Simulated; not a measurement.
**Single-point calculation of BH$_{3}$OF (charge +1)**

The run: single-point calculation of BH$_{3}$OF, charge +1. Method and program: RKS PBE-D4/def2-TZVPP.

The geometry comes from this level: PBE0-D4/def2-TZVP.

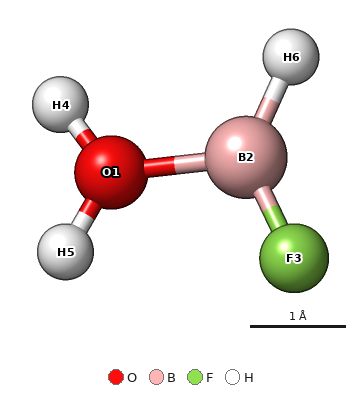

The structure as given in the input (ball-and-stick view, seen at a tilt; atoms are numbered from 1 in the order of the input). Bond lengths as drawn: B–F 1.28 Å, B–H 1.18 Å, B–O 1.46 Å and H–O 0.97 to 0.98 Å.

Input file:
```yaml
crystal:
  periodic: [false, false, false]
  atoms:
    - {symbol: O, position_ang: [-0.505730, 0.363259, -0.574002]}
    - {symbol: B, position_ang: [0.599861, -0.452533, -0.070169]}
    - {symbol: F, position_ang: [0.205391, -1.574772, 0.393005]}
    - {symbol: H, position_ang: [-0.376798, 1.247446, -0.960728]}
    - {symbol: H, position_ang: [-1.434511, 0.062542, -0.549109]}
    - {symbol: H, position_ang: [1.677908, 0.018643, -0.155044]}
basis:
  gaussian: {orbitals: def2-TZVPP}
total_charge: 1
hamiltonian: {xc: pbe, dispersion: d4}
```

Machine: 2 threads of Arm Neoverse V1, 95 GiB of memory available, shared host.

Launch command:
```bash
dft run in.yaml --threads 2 --pin off --events-out ev --progress --plain --max-ram 4352MiB
```

What the program printed:
```
Functional definition: PBE
  name "PBE"
  cite "Perdew, Burke & Ernzerhof, Phys. Rev. Lett. 77, 3865 (1996) doi:10.1103/PhysRevLett.77.3865"
  parent pbe
  parameter kappa = 0.804
  parameter beta = 0.06672455060314922
  exchange = pbe_x(kappa = kappa, mu = beta*pi^2/3)
  correlation = pbe_c(beta = beta)
653 factors; their error is unknown
mean field evaluation 1: about -5464.1858 eV, gradient 1.0e2 eV
mean field evaluation 2: about -5421.0381 eV, gradient 1.9e2 eV
mean field evaluation 4: about -5478.8433 eV, gradient 1.9e1 eV
mean field evaluation 8: about -5479.3585 eV, gradient 1.2e-1 eV
mean field evaluation 16: about -5479.3517 eV, gradient 2.0e-5 eV
mean field -5479.35169149 eV, -201.3624606244 hartree, gradient 2.0e-5 eV, S^2 0.000000; 0 other end points of the search recorded, 0 dependent functions left out
reference -5479.35172093 eV, -201.3624617062 hartree; 12, 12 occupied and 123, 123 virtual orbitals, 653 factors
Total energy: -5479.39155111 eV, -201.3639254382 hartree
```

Results in brief:

| quantity | value |
| --- | --- |
| outcome | converged |
| total energy | −5479.3916 eV |
| mean-field energy | −5479.3517 eV |
| dispersion energy | −0.0398 eV |
| SCF solution under orbital rotations | stable |
| wall time | 1 s (CPU time 1.9 s) |
| peak memory | 0.11 GiB |
